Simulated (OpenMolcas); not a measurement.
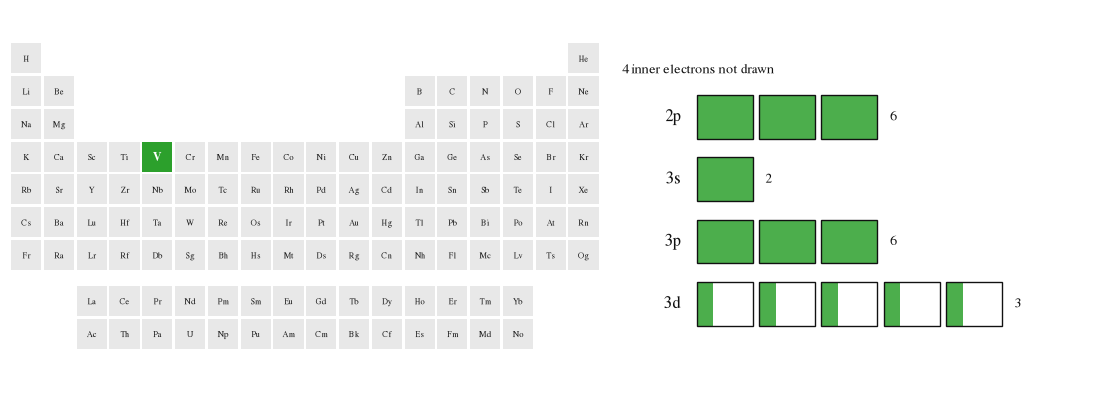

**Figure 1.** Left, the place of vanadium in the periodic table; right, the outer shells of the leading configuration of the lowest level: a box for each of the 2l + 1 orbitals, shaded by the share of the shell that is filled, with the electron count at the right.

## Run report: V²⁺, multiconfigurational calculation (part 1 of 2)

- system: V²⁺, among 6 point charges of −2.2 e at 1.97 Å, octahedron (Oh), whose field is part of the energies.
- method: state-averaged CASSCF, active space 3 electrons in the shell 3d, basis ANO-RCC-VTZP, DKH2 scalar Hamiltonian, spin-orbit coupling by RASSI with atomic mean-field integrals (OpenMolcas)

## Log (extracts)
```
--- SEWARD ---
Basis set label: V.ANO-RCC...6S5P3D2F1G.

      Electronic valence basis set:
      ------------------
      Associated Effective Charge  23.000000 au
      Associated Actual Charge     23.000000 au
      Nuclear Model: Point charge

      Shell  nPrim  nBasis  Cartesian Spherical Contaminant
         s      21       6        X
         p      15       5        X
         d      10       3                 X
         f       6       2                 X
         g       4       1                 X
                  Relativistic Douglas-Kroll-Hess integrals:
                    - DKH order of Hamiltonian: 2
                    - DKH order of Properties : 0
                  Atomic mean-field integrals
--- RASSCF ---
Wave function specifications:
      -----------------------------

      Number of closed shell electrons          18
      Number of electrons in active shells       3
      Max number of holes in RAS1 space          0
      Max nr of electrons in RAS3 space          0
      Number of inactive orbitals                9
      Number of active orbitals                  5
      Number of secondary orbitals              45
      Spin quantum number                      1.5
      State symmetry                             1
Orbital specifications:
      -----------------------

      Symmetry species                           1   2
                                                ag  au
      Frozen orbitals                            0   0
      Inactive orbitals                          3   6
      Active orbitals                            5   0
      RAS1 orbitals                              0   0
      RAS2 orbitals                              5   0
      RAS3 orbitals                              0   0
      Secondary orbitals                        22  23
      Deleted orbitals                           0   0
      Number of basis functions                 30  29
      Number of CSFs                            10
      Number of root(s) required                10
      Iter CI   SX   CI       RASSCF       Energy    max ROT     max BLB   max BLB  Level Ln srch  Step   QN
          iter iter root      energy       change     param      element    value   shift minimum  type update
 Nr of preliminary CI iterations:   1
        1   1   11    0  -954.47634257    0.00E+00   8.65E-02    5  11 2 -1.24E-01*  1.05   0.00    SX    NO
        2   1   10    0  -954.51527704   -3.89E-02* -4.31E-02    6  14 1  3.77E-02*  1.08   0.00    SX    NO
        3   1    9    0  -954.52681078   -1.15E-02*  3.30E-02    8  16 1  2.83E-02*  1.06   0.00    SX    NO
        4   1    9    0  -954.53416098   -7.35E-03*  2.68E-02    8  16 1  1.99E-02*  1.04   0.00    SX    NO
        5   1    9    0  -954.53915700   -5.00E-03* -3.35E-02    8  16 1  1.44E-02*  1.03   2.50    LS   YES
        6   1    9    0  -954.54395574   -4.80E-03*  4.02E-02    4  10 2 -1.13E-02*  1.00   2.50    LS   YES
        7   1    9    0  -954.54731569   -3.36E-03*  3.41E-02    4  10 2 -1.81E-02*  0.98   1.62    QN   YES
        8   1    9    0  -954.54878187   -1.47E-03*  2.12E-02    4  10 2 -8.59E-03*  0.96   1.47    QN   YES
        9   1    9    0  -954.54941268   -6.31E-04*  1.35E-02    8  16 1 -5.12E-03*  0.94   1.67    LS   YES
       10   1    8    0  -954.54953571   -1.23E-04* -9.40E-03    6  14 1 -4.27E-03*  0.93   1.06    QN   YES
       11   1    7    0  -954.54967660   -1.41E-04*  5.11E-03    3  11 1 -2.03E-03*  0.94   1.55    LS   YES
       12   1    8    0  -954.54969704   -2.04E-05*  3.29E-04    3  11 1 -1.51E-03*  0.94   1.02    QN   YES
       13   1    7    0  -954.54969940   -2.36E-06*  1.34E-04    6  19 1 -2.80E-04*  0.94   1.41    LS   YES
       14   1    7    0  -954.54969962   -2.17E-07* -1.80E-04    5  11 2 -3.38E-04*  0.94   1.00    QN   YES
       15   1    6    0  -954.54969980   -1.85E-07*  4.96E-05    3  12 2 -5.17E-05   0.94   1.12    QN   YES
       16   1    5    0  -954.54969981   -4.09E-09   1.81E-06    6   9 2 -9.11E-06   0.94   1.05    QN   YES
      Convergence after 16 iterations
       17   1    5    0  -954.54969981   -1.03E-10   1.81E-06    6   9 2 -2.89E-06   0.94   1.05    QN   YES
      Natural orbitals and occupation numbers for root  1
      sym 1:   1.000000   1.000000  -0.000000   1.000000   0.000000
      Natural orbitals and occupation numbers for root  2
      sym 1:   1.000000   0.041794   0.958206   0.958206   0.041794
      Natural orbitals and occupation numbers for root  3
      sym 1:   1.000000   0.958214   0.958214   0.041786   0.041786
::    RASSCF root number  1 Total energy:   -954.58499750
::    RASSCF root number  2 Total energy:   -954.57873994
::    RASSCF root number  3 Total energy:   -954.57873994
::    RASSCF root number  4 Total energy:   -954.57873994
::    RASSCF root number  5 Total energy:   -954.54859802
::    RASSCF root number  6 Total energy:   -954.54859802
::    RASSCF root number  7 Total energy:   -954.54859802
::    RASSCF root number  8 Total energy:   -954.50999557
::    RASSCF root number  9 Total energy:   -954.50999557
::    RASSCF root number 10 Total energy:   -954.50999557
--- RASSCF ---
Wave function specifications:
      -----------------------------

      Number of closed shell electrons          18
      Number of electrons in active shells       3
      Max number of holes in RAS1 space          0
      Max nr of electrons in RAS3 space          0
      Number of inactive orbitals                9
      Number of active orbitals                  5
      Number of secondary orbitals              45
      Spin quantum number                      0.5
      State symmetry                             1
Orbital specifications:
      -----------------------

      Symmetry species                           1   2
                                                ag  au
      Frozen orbitals                            0   0
      Inactive orbitals                          3   6
      Active orbitals                            5   0
      RAS1 orbitals                              0   0
      RAS2 orbitals                              5   0
      RAS3 orbitals                              0   0
      Secondary orbitals                        22  23
      Deleted orbitals                           0   0
      Number of basis functions                 30  29
      Number of CSFs                            40
      Number of root(s) required                40
      Iter CI   SX   CI       RASSCF       Energy    max ROT     max BLB   max BLB  Level Ln srch  Step   QN
          iter iter root      energy       change     param      element    value   shift minimum  type update
 Nr of preliminary CI iterations:   1
        1   1    8    0  -954.46986607    0.00E+00   9.00E-03    8  21 1  1.35E-02*  0.88   0.00    SX    NO
        2   1    9    0  -954.47067650   -8.10E-04*  3.69E-03    6  12 2 -8.51E-03*  0.87   0.00    SX    NO
        3   1    9    0  -954.47086383   -1.87E-04* -3.15E-03    6  12 2 -3.27E-03*  0.87   0.00    SX    NO
        4   1    9    0  -954.47093448   -7.07E-05*  2.25E-03    6  12 2 -2.28E-03*  0.87   0.00    SX    NO
        5   1    8    0  -954.47096735   -3.29E-05*  3.33E-03    6  12 2 -1.45E-03*  0.87   2.50    LS   YES
        6   1    7    0  -954.47099472   -2.74E-05*  1.91E-03    4  12 1 -4.73E-04*  0.86   1.58    LS   YES
        7   1    8    0  -954.47099900   -4.28E-06* -4.71E-04    8  16 1  6.60E-04*  0.86   1.01    QN   YES
        8   1    7    0  -954.47100107   -2.06E-06*  4.04E-04    8  16 1  3.62E-04*  0.86   1.86    LS   YES
        9   1    6    0  -954.47100163   -5.59E-07*  1.85E-04    3  11 1  2.00E-04*  0.86   1.00    QN   YES
       10   1    6    0  -954.47100174   -1.10E-07* -2.21E-04    8  21 1  8.56E-05   0.86   1.72    QN   YES
       11   1    6    0  -954.47100179   -5.90E-08* -4.33E-05    6  15 2 -3.63E-05   0.86   1.18    QN   YES
       12   1    5    0  -954.47100180   -3.49E-09   3.99E-06    6  15 2 -1.27E-05   0.86   1.14    QN   YES
      Convergence after 12 iterations
       13   1    5    0  -954.47100180   -1.54E-10   3.99E-06    6   9 2  2.41E-06   0.86   1.14    QN   YES
      Natural orbitals and occupation numbers for root  1
      sym 1:   0.666667   0.500000   0.666667   0.666667   0.500000
      Natural orbitals and occupation numbers for root  2
      sym 1:   1.019450   0.309051   0.660740   0.883434   0.127326
      Natural orbitals and occupation numbers for root  3
      sym 1:   0.563268   0.026195   0.994530   0.973205   0.442802
::    RASSCF root number  1 Total energy:   -954.53957929
::    RASSCF root number  2 Total energy:   -954.53304883
::    RASSCF root number  3 Total energy:   -954.53304883
::    RASSCF root number  4 Total energy:   -954.53304883
::    RASSCF root number  5 Total energy:   -954.53256564
::    RASSCF root number  6 Total energy:   -954.53256564
::    RASSCF root number  7 Total energy:   -954.52350250
::    RASSCF root number  8 Total energy:   -954.52350250
::    RASSCF root number  9 Total energy:   -954.52241853
::    RASSCF root number 10 Total energy:   -954.52241853
::    RASSCF root number 11 Total energy:   -954.52241853
::    RASSCF root number 12 Total energy:   -954.52182358
::    RASSCF root number 13 Total energy:   -954.52182358
::    RASSCF root number 14 Total energy:   -954.52182358
::    RASSCF root number 15 Total energy:   -954.51730544
::    RASSCF root number 16 Total energy:   -954.51730544
::    RASSCF root number 17 Total energy:   -954.51730544
::    RASSCF root number 18 Total energy:   -954.49508350
::    RASSCF root number 19 Total energy:   -954.49508350
::    RASSCF root number 20 Total energy:   -954.49508350
::    RASSCF root number 21 Total energy:   -954.47463386
::    RASSCF root number 22 Total energy:   -954.47162928
::    RASSCF root number 23 Total energy:   -954.47162928
::    RASSCF root number 24 Total energy:   -954.47162928
::    RASSCF root number 25 Total energy:   -954.47141192
::    RASSCF root number 26 Total energy:   -954.47141192
::    RASSCF root number 27 Total energy:   -954.47141192
::    RASSCF root number 28 Total energy:   -954.44323612
::    RASSCF root number 29 Total energy:   -954.44323612
::    RASSCF root number 30 Total energy:   -954.44130924
```

(Continued in part 2.) Outcome of the run: converged.

Time and hardware: the OpenMolcas run behind this took 32 s of wall time on one thread of Intel Xeon 6975P-C (Granite Rapids). The command was `OMP_NUM_THREADS=1 MOLCAS_MEM=1689 MOLCAS_PROJECT=a pymolcas a.inp > a.log`. The host was shared with other jobs, which can slow a run.
